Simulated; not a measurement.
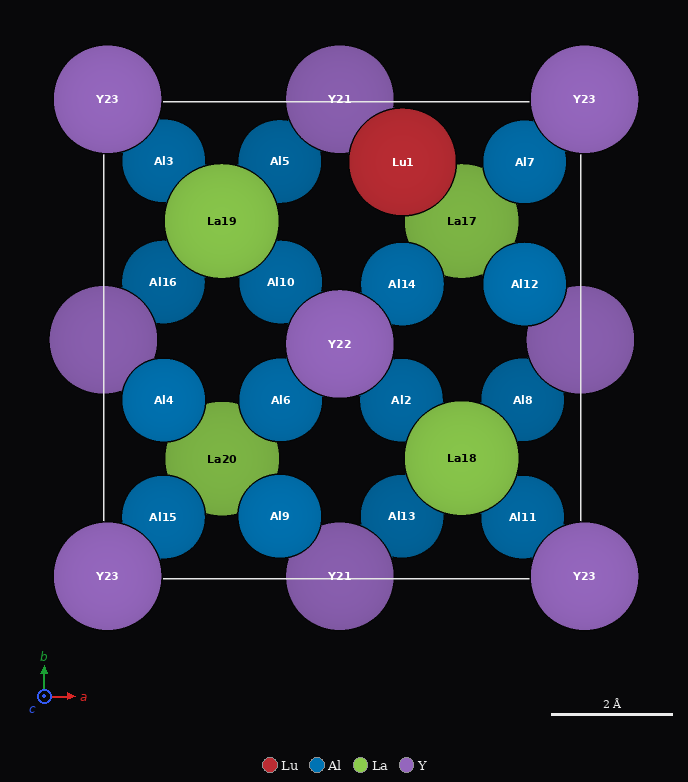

Figure 1. The structure (spheres-only view of the cell of the calculation, along the c axis; atoms are numbered from 1 in the order of the input). An atom can appear more than once, as a periodic image.

**Single-point calculation, with input and output: La4Y4LuAl15**

The run: single-point calculation of La4Y4LuAl15 (defect cell, 24 atoms in the cell). Method and program: DFT, PBEsol, plane waves, PAW, no spin polarisation.

The structure derives from a Materials Project entry. Figures and captions count atoms from 1; the log counts them from 0 in places.

## The input
```yaml
crystal:
  lattice:
    - [0.0, 0.0, 7.9415314176]
    - [0.0, -7.9415314176, 0.0]
    - [7.9415314176, 0.0, 0.0]
  atoms:
    - { symbol: Lu, position: [0.6263785747, 0.8736214253, 0.8736214253] }
    - { symbol: Al, position: [0.6241473971, 0.3742680369, 0.3742680369] }
    - { symbol: Al, position: [0.1257319631, 0.8758526029, 0.3742680369] }
    - { symbol: Al, position: [0.1257319631, 0.3742680369, 0.8758526029] }
    - { symbol: Al, position: [0.3691788411, 0.8744993399, 0.1308211589] }
    - { symbol: Al, position: [0.3710143042, 0.3748164947, 0.6217376749] }
    - { symbol: Al, position: [0.8825005949, 0.8737550467, 0.6174994051] }
    - { symbol: Al, position: [0.8782623251, 0.3748164947, 0.1289856958] }
    - { symbol: Al, position: [0.3691788411, 0.1308211589, 0.8744993399] }
    - { symbol: Al, position: [0.3710143042, 0.6217376749, 0.3748164947] }
    - { symbol: Al, position: [0.8782623251, 0.1289856958, 0.3748164947] }
    - { symbol: Al, position: [0.8825005949, 0.6174994051, 0.8737550467] }
    - { symbol: Al, position: [0.6255006601, 0.1308211589, 0.1308211589] }
    - { symbol: Al, position: [0.6262449533, 0.6174994051, 0.6174994051] }
    - { symbol: Al, position: [0.1251835053, 0.1289856958, 0.6217376749] }
    - { symbol: Al, position: [0.1251835053, 0.6217376749, 0.1289856958] }
    - { symbol: La, position: [0.7503770676, 0.7496229324, 0.2526558846] }
    - { symbol: La, position: [0.7503770676, 0.2526558846, 0.7496229324] }
    - { symbol: La, position: [0.2473441154, 0.7496229324, 0.7496229324] }
    - { symbol: La, position: [0.2484060588, 0.2515939412, 0.2515939412] }
    - { symbol: "Y", position: [0.4950533366, 1.0049466634, 0.4919315949] }
    - { symbol: "Y", position: [0.4950533366, 0.4919315949, 0.0049466634] }
    - { symbol: "Y", position: [0.0080684051, 0.0049466634, 0.0049466634] }
    - { symbol: "Y", position: [-0.0006940403, 0.5006940403, 0.5006940403] }
basis:
  ecutwfc: 420
  xc_grid: 2
kpoints:
  mp_grid: { grid: [3, 3, 3], shift: [0.5, 0.5, 0.5] }
hamiltonian:
  xc: pbesol
scf:
  occupations: { method: gaussian, width: 0.05 }
  mixing: { preconditioner: resta }
output:
  forces: true
  eigenvalues: true
```

Run on 8 threads of Intel Xeon (Granite Rapids), 32 GiB of memory available, shared host.

Launched with:
```bash
dft run input.yaml --threads 8 --pin off --max-ram 14336MiB --backend cpu --events-out ev --progress --plain --runs-dir out
```

## Log
```
Engine: dft, x86_64-unknown-linux-gnu
Pseudopotentials: kind: paw
Pseudopotential: Lu, paw, valence charge 25, recommended cutoff 420 eV (normal), Lu.paw
Pseudopotential: Al, paw, valence charge 3, recommended cutoff 420 eV (normal), Al.paw
Pseudopotential: La, paw, valence charge 11, recommended cutoff 420 eV (normal), La.paw
Pseudopotential: Y, paw, valence charge 11, recommended cutoff 420 eV (normal), Y.paw
Functional definition: PBEsol
  exchange = pbesol_x
  correlation = pbesol_c
Crystal: 24 atoms, lattice volume = 500.856 Å³
Basis set: ecut = 420 eV, 9795 PW (Γ), exchange–correlation on 108×108×108 points (8 copies of the dense FFT grid, shifted against one another)
Bands: 103, of which v1, the nominal top of the filled ones, is band 79 counted from 1 (78 counted from 0)
Symmetry: 6 space group operations
Space group: R3m (ITA 160), of the structure as read, at distance tolerance 7.9e-5 Å
k-points: 6 of 27 (time reversal used)
Non-local potential: Lu, projectors of the file, l = 0: 3, l = 1: 2, l = 2: 2, l = 3: 3
Non-local potential: Al, projectors of the file, l = 0: 2, l = 1: 2, l = 2: 1
Non-local potential: La, projectors of the file, l = 0: 3, l = 1: 2, l = 2: 2, l = 3: 3
Non-local potential: Y, projectors of the file, l = 0: 3, l = 1: 2, l = 2: 2, l = 3: 1
PAW form: soft (Blöchl's): semilocal exchange-correlation on the pseudo side does not see the compensation charge
PAW frozen core: Lu, regenerated for the run's functional, and the local potential with it (the file was generated under x = pbe(κ = 0.804, μ = 0.2195149727645171), c = pbe(β = 0.06672455060314922))
PAW frozen core: Al, regenerated for the run's functional, and the local potential with it (the file was generated under x = pbe(κ = 0.804, μ = 0.2195149727645171), c = pbe(β = 0.06672455060314922))
PAW frozen core: La, regenerated for the run's functional, and the local potential with it (the file was generated under x = pbe(κ = 0.804, μ = 0.2195149727645171), c = pbe(β = 0.06672455060314922))
PAW frozen core: Y, regenerated for the run's functional, and the local potential with it (the file was generated under x = pbe(κ = 0.804, μ = 0.2195149727645171), c = pbe(β = 0.06672455060314922))
PAW one-centre angular grid: Lu, 590 points (default); XC on 64 Gauss nodes
PAW one-centre angular grid: Al, 110 points (default); XC on 64 Gauss nodes
PAW one-centre angular grid: La, 590 points (default); XC on 64 Gauss nodes
PAW one-centre angular grid: Y, 590 points (default); XC on 64 Gauss nodes
Initial density: superposition of atomic densities (neutral atoms: chi_scale 0, normalization atom), corrected by the library's trained network
Initial wavefunctions: pseudopotential atomic-orbital guess
Functional: x = pbesol(κ = 0.804, μ = 0.12345679012345678), c = pbesol(β = 0.046)
SCF iter   1: F=—  HF=-62316.071625 eV  |F-HF|=—  |Δ(HF+E_count)|=         —  Δρ=4.21e-3  dr2=3.44e-1  ethr=1.77e-3  ⟨swp⟩=10.0  Hψ=3584  notcnv=0  defer=10
preconditioner: resta → none: no Penn estimate of ε∞ (the spectrum reads as a metal's), so the residual is mixed unfiltered; type scf.mixing.eps_inf to filter at a value of your own  [metal: Δε(μ)=0.035 eV  Ē_g=7.433 eV  σ=0.050 eV  W_gap=0.36  ℏωp=17.4 eV]
SCF iter   2: F=—  HF=-62316.487539 eV  |F-HF|=—  |Δ(HF+E_count)|=   4.16e-1  Δρ=9.59e-3  dr2=5.35e0  ethr=2.18e-4  ⟨swp⟩=5.0  Hψ=1287  notcnv=0  defer=95  recentre
preconditioner: resta → Resta (q_TF=auto, 2.251 Å⁻¹)  ε∞=6.3, the Penn estimate 6.349283933095359  [insulator: Δε(μ)=0.060 eV  Ē_g=7.524 eV  σ=0.050 eV  W_gap=0.52  ℏωp=17.4 eV]
SCF iter   3: F=—  HF=-62316.048603 eV  |F-HF|=—  |Δ(HF+E_count)|=   4.39e-1  Δρ=2.58e-3  dr2=4.96e-2  ethr=2.18e-4  ⟨swp⟩=5.2  Hψ=1360  notcnv=0  defer=90
SCF iter   4: F=—  HF=-62316.043026 eV  |F-HF|=—  |Δ(HF+E_count)|=   5.58e-3  Δρ=8.22e-4  dr2=8.55e-3  ethr=3.14e-5  ⟨swp⟩=2.2  Hψ=934  notcnv=0  defer=90
SCF iter   5: F=—  HF=-62316.041867 eV  |F-HF|=—  |Δ(HF+E_count)|=   1.16e-3  Δρ=2.87e-4  dr2=6.73e-4  ethr=5.41e-6  ⟨swp⟩=2.0  Hψ=843  notcnv=0  defer=90
SCF iter   6: F=—  HF=-62316.041779 eV  |F-HF|=—  |Δ(HF+E_count)|=   8.86e-5  Δρ=1.54e-4  dr2=1.97e-4  ethr=4.26e-7  ⟨swp⟩=2.5  Hψ=1112  notcnv=0  defer=92
SCF iter   7: F=—  HF=-62316.041745 eV  |F-HF|=—  |Δ(HF+E_count)|=   3.42e-5  Δρ=5.99e-5  dr2=1.86e-5  ethr=1.25e-7  ⟨swp⟩=2.5  Hψ=990  notcnv=0  defer=92
SCF iter   8: F=—  HF=-62316.041987 eV  |F-HF|=—  |Δ(HF+E_count)|=   2.42e-4  Δρ=2.28e-5  dr2=3.90e-6  ethr=1.18e-8  ⟨swp⟩=2.0  Hψ=1002  notcnv=0  defer=92
SCF iter   9: F=—  HF=-62316.041986 eV  |F-HF|=—  |Δ(HF+E_count)|=   4.36e-7  Δρ=5.76e-6  dr2=1.52e-7  ethr=2.47e-9  ⟨swp⟩=2.0  Hψ=1002  notcnv=0  defer=92
SCF iter  10: F=-62316.041986 eV  HF=-62316.041986 eV  |F-HF|=5.54e-9  |Δ(HF+E_count)|=   1.25e-8  Δρ=9.49e-7  dr2=7.04e-9  ethr=6.33e-11  ⟨swp⟩=17.7  Hψ=4342  notcnv=0
SCF 1 converged in 10 iterations: F = -62316.041986 eV  dr2 = 7.04e-9
  greatest PAW one-centre occupation: 0.998 electrons in one spin orbital (limit 2), on the Lu atom at site 0 (counted from 0), in its partial waves of l = 0
```

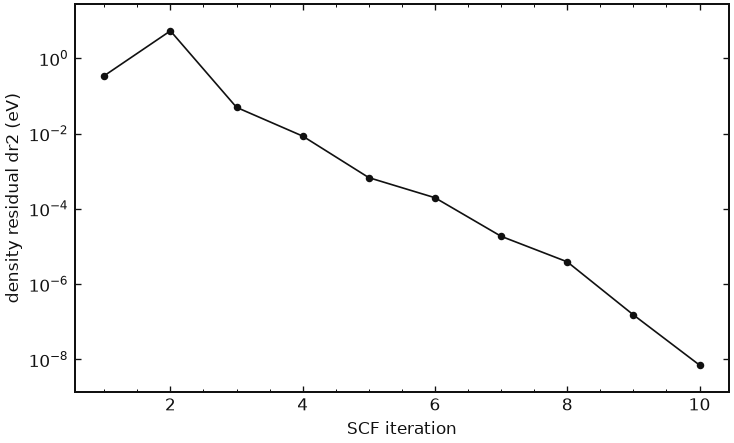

Figure 2. Convergence of the self-consistent field: density residual dr2 against the SCF iteration. The residual comes down, with one marked jump up, by a factor of about 15, at step 2.

```
SCF converged after 10 iterations
Free energy (F): -62316.041986 eV
Harris-Foulkes:  -62316.041986 eV  (|F-HF|=5.54e-9)
Internal energy: -62316.018316 eV  (E = F + TS)
E sigma→0 (E₀):  -62316.030151 eV
Entropy (-TS):   -0.023671 eV (-0.986 meV/atom)
Fermi energy:    10.362669 eV
--- Per-component energies (eV) ---
  E_band       = -442.441308
  E_kinetic    = 2778.172231
  E_local      = -13500.376534  (includes V_loc(G=0)·N_el)
  E_nonlocal   = 1333.399017
  E_hartree    = 5612.613336
  E_xc         = -2059.566360
  E_vxc        = -2092.215083  (∫ρ·V_xc dr)
  E_paw        = -46487.450903  (= ΣΔE_a)
  E_vpaw       = -186.644386  (= ΣTr[D̂ρ^β])
  E_aug_tail   = 0.000006  (compensation charges beyond the density's cutoff)
  E_ewald      = -9995.561491
  E_core_change = 2.752382  (= ΣΔE_core)
  E_smearing   = -0.023671  (= −TS)
  E_closure    = 0.000000  (closes the sum)
  Σ components = -62316.041986   (vs F -62316.041986, Δ=0.00e0)
--- Forces (eV/Å), atoms counted from 1 ---
  atom   1  Lu    -0.02169425     0.02169425     0.02169425
  atom   2  Al     0.03690259    -0.03690259     0.01482707
  atom   3  Al     0.03690259     0.01482707    -0.03690259
  atom   4  Al    -0.01482707    -0.03690259    -0.03690259
  atom   5  Al     0.03310966     0.03286190    -0.03310966
  atom   6  Al     0.01809663    -0.00092743     0.04336112
  atom   7  Al    -0.03992351    -0.04273515     0.03992351
  atom   8  Al    -0.04336112    -0.00092743    -0.01809663
  atom   9  Al    -0.03286190    -0.03310966    -0.03310966
  atom  10  Al     0.00092743    -0.01809663     0.04336112
  atom  11  Al     0.00092743     0.04336112    -0.01809663
  atom  12  Al     0.04273515     0.03992351     0.03992351
  atom  13  Al     0.03310966    -0.03310966     0.03286190
  atom  14  Al    -0.03992351     0.03992351    -0.04273515
  atom  15  Al     0.01809663     0.04336112    -0.00092743
  atom  16  Al    -0.04336112    -0.01809663    -0.00092743
  atom  17  La     0.01310683     0.01364830     0.01364830
  atom  18  La    -0.01364830    -0.01310683     0.01364830
  atom  19  La    -0.01364830     0.01364830    -0.01310683
  atom  20  La     0.01167151    -0.01167151    -0.01167151
  atom  21  Y     -0.06564566    -0.03596996    -0.03596996
  atom  22  Y      0.03596996     0.06564566    -0.03596996
  atom  23  Y      0.03596996    -0.03596996     0.06564566
  atom  24  Y      0.01137198    -0.01137198    -0.01137198
  max |Σ_I F_I| component: 3.27e-6 eV/Å
--- Band table (eV; the first three rows and the last of 6) ---
  k-point 0: bands = ["-45.3741", "-31.9692", "-31.9691", "-31.9690", "-31.8754", "-21.8470", "-21.8469", "-21.8457", "-21.7265", "-16.2062", "-16.1400", "-16.1400", "-12.0992", "-12.0990", "-12.0936", "-12.0534", "-12.0502", "-12.0474", "-12.0467", "-12.0425", "-12.0407", "-11.9868", "-11.9742", "-11.9741", "-5.7903", "-5.7817", "-5.7577", "-5.7519", "-5.7197", "-5.7138", "-5.7132", "-5.7062", "-5.7014", "-5.6504", "-5.6457", "-5.6359", "1.7348", "2.9073", "3.0015", "3.2179", "3.7283", "3.9567", "4.3375", "5.7235", "5.7313", "5.7378", "5.7575", "5.7583", "5.7647", "5.7655", "5.8875", "6.1287", "6.2012", "6.3335", "6.6550", "6.8209", "6.8296", "6.9254", "7.3701", "7.4390", "7.6210", "7.8567", "8.0978", "8.2537", "8.2730", "8.4888", "8.5589", "8.6392", "8.7829", "8.9345", "9.1722", "9.3489", "9.4332", "9.5225", "9.5644", "9.6033", "9.9119", "9.9795", "10.4046", "10.4727", "10.5220", "10.7810", "10.9043", "11.0055", "11.0464", "11.0849", "11.1155", "11.2720", "11.4666", "11.5908", "11.5991", "11.7855", "11.8526", "11.9991", "12.0685", "12.1893", "12.2200", "12.2687", "12.2878", "12.3662", "12.4127", "12.4974", "12.5264"]
  k-point 1: bands = ["-45.3741", "-31.9692", "-31.9691", "-31.9690", "-31.8754", "-21.8469", "-21.8468", "-21.8458", "-21.7265", "-16.2062", "-16.1400", "-16.1399", "-12.0992", "-12.0982", "-12.0945", "-12.0538", "-12.0505", "-12.0486", "-12.0467", "-12.0416", "-12.0399", "-11.9869", "-11.9742", "-11.9741", "-5.7888", "-5.7679", "-5.7652", "-5.7369", "-5.7322", "-5.7199", "-5.7114", "-5.7102", "-5.7027", "-5.6505", "-5.6489", "-5.6376", "2.1743", "2.3622", "3.1171", "3.2012", "3.8397", "4.0514", "4.8815", "4.9512", "5.7211", "5.7267", "5.7533", "5.7555", "5.7573", "5.7644", "5.7656", "5.8232", "5.9234", "6.3665", "6.3797", "6.5109", "6.5554", "6.8048", "7.4061", "7.8234", "7.9950", "8.2345", "8.2652", "8.3743", "8.4459", "8.5358", "8.5844", "8.6748", "8.7367", "9.0660", "9.2708", "9.3463", "9.4721", "9.5379", "9.6089", "9.7381", "9.8908", "10.0869", "10.2472", "10.3308", "10.6180", "10.8013", "10.8842", "11.0246", "11.1054", "11.2078", "11.4062", "11.5011", "11.6130", "11.6635", "11.7942", "11.9286", "11.9863", "12.0480", "12.0911", "12.1775", "12.2866", "12.3213", "12.3262", "12.4062", "12.4310", "12.4584", "12.5073"]
  k-point 2: bands = ["-45.3741", "-31.9692", "-31.9691", "-31.9691", "-31.8754", "-21.8469", "-21.8468", "-21.8458", "-21.7265", "-16.2062", "-16.1399", "-16.1398", "-12.0986", "-12.0979", "-12.0954", "-12.0517", "-12.0516", "-12.0478", "-12.0472", "-12.0427", "-12.0403", "-11.9870", "-11.9743", "-11.9743", "-5.7949", "-5.7680", "-5.7584", "-5.7489", "-5.7292", "-5.7248", "-5.7125", "-5.7052", "-5.6989", "-5.6496", "-5.6465", "-5.6381", "2.5604", "2.5849", "2.6813", "3.0464", "4.1474", "4.1504", "4.4872", "4.7283", "5.7339", "5.7370", "5.7502", "5.7561", "5.7568", "5.7636", "5.7656", "5.8959", "6.0448", "6.0591", "6.1482", "6.3718", "6.4253", "6.6852", "7.3174", "7.9812", "7.9813", "8.1343", "8.4227", "8.4388", "8.5554", "8.5917", "8.6471", "8.6491", "8.8681", "8.8955", "9.2116", "9.6028", "9.6473", "9.7232", "9.9186", "10.0348", "10.3100", "10.3175", "10.3732", "10.3912", "10.4851", "10.6184", "10.8541", "10.8860", "11.1512", "11.1977", "11.3193", "11.3775", "11.5090", "11.5925", "11.7933", "11.8777", "11.9557", "11.9811", "12.0967", "12.1647", "12.3061", "12.3127", "12.4027", "12.4536", "12.4623", "12.5108", "12.5367"]
  k-point 5: bands = ["-45.3741", "-31.9691", "-31.9691", "-31.9691", "-31.8754", "-21.8469", "-21.8469", "-21.8457", "-21.7265", "-16.2061", "-16.1398", "-16.1398", "-12.0977", "-12.0977", "-12.0958", "-12.0496", "-12.0496", "-12.0487", "-12.0468", "-12.0434", "-12.0434", "-11.9874", "-11.9745", "-11.9745", "-5.8071", "-5.7660", "-5.7660", "-5.7604", "-5.7275", "-5.7275", "-5.7019", "-5.7019", "-5.6947", "-5.6441", "-5.6441", "-5.6357", "2.7414", "2.7414", "2.8711", "3.1204", "3.8615", "3.8615", "4.1127", "4.3807", "5.7447", "5.7447", "5.7494", "5.7575", "5.7575", "5.7639", "5.7670", "6.3080", "6.3080", "6.3798", "6.3798", "6.4997", "6.5795", "6.5795", "7.1191", "7.3242", "7.3242", "7.7570", "7.7921", "8.6054", "8.6054", "8.7164", "8.7164", "8.7498", "9.0425", "9.1641", "9.1641", "9.7163", "9.7163", "10.1438", "10.1438", "10.1458", "10.1616", "10.2317", "10.2969", "10.2969", "10.3052", "10.6495", "10.6495", "11.3164", "11.4722", "11.4722", "11.5289", "11.5289", "11.8784", "11.9853", "11.9906", "11.9906", "12.2037", "12.2037", "12.3462", "12.3706", "12.3706", "12.4313", "12.4632", "12.4632", "12.4791", "12.5230", "12.5230"]
```

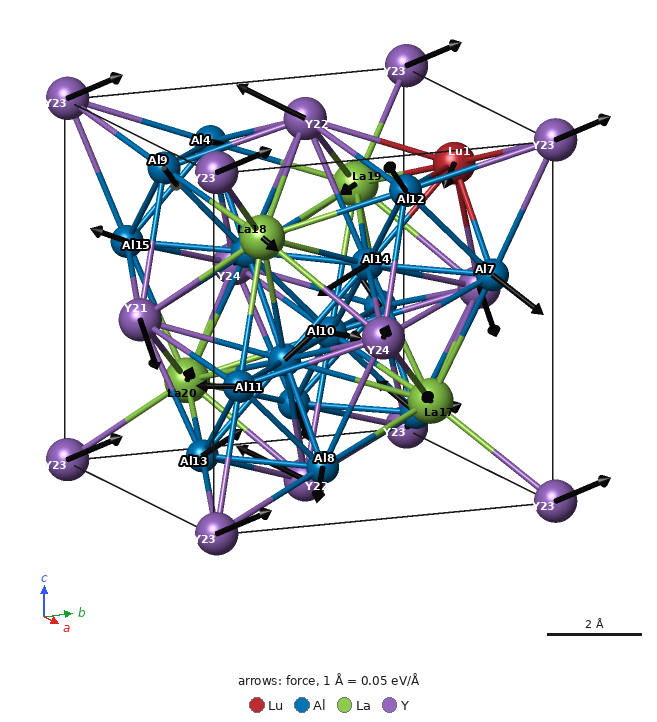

Figure 3. Forces on the atoms as black arrows (ball-and-stick view of the cell of the calculation, seen slightly off an axis; atoms are numbered from 1 in the order of the input). The largest act on Y21, Y22, Y23 (0.08 eV/Å); Al7, Al12, Al14 (0.07 eV/Å); Al5, Al9, Al13 (0.06 eV/Å); Al2, Al3, Al4 (0.05 eV/Å), among others. The geometry is not a stationary point of this energy.

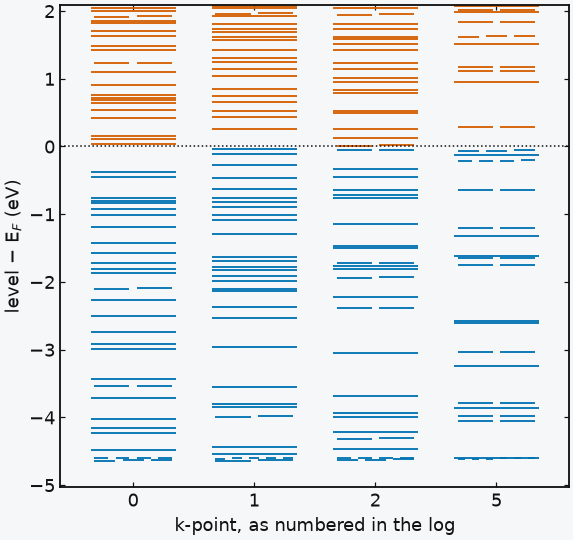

Figure 4. Kohn–Sham levels near the Fermi level (dotted) at the few k-points that the log prints; levels within 0.02 eV of each other stand side by side. The system is metallic on the full mesh.

## Results in brief

| quantity | value |
| --- | --- |
| outcome | converged |
| electrons treated | 158 |
| free energy | −62316.0420 eV |
| Fermi energy | 10.363 eV |
| gap on the k-point mesh | none (metallic) |
| largest force (length of the vector) | 0.083 eV/Å |
| wall time | 3.9 s (CPU time 28 s) |
| peak memory | 1.9 GiB |

## Remarks

Settings chosen away from the usual ones: scf.mixing.preconditioner set to resta; kpoints.mp_grid.shift set to [0.5, 0.5, 0.5] (from [0.0, 0.0, 0.0]).
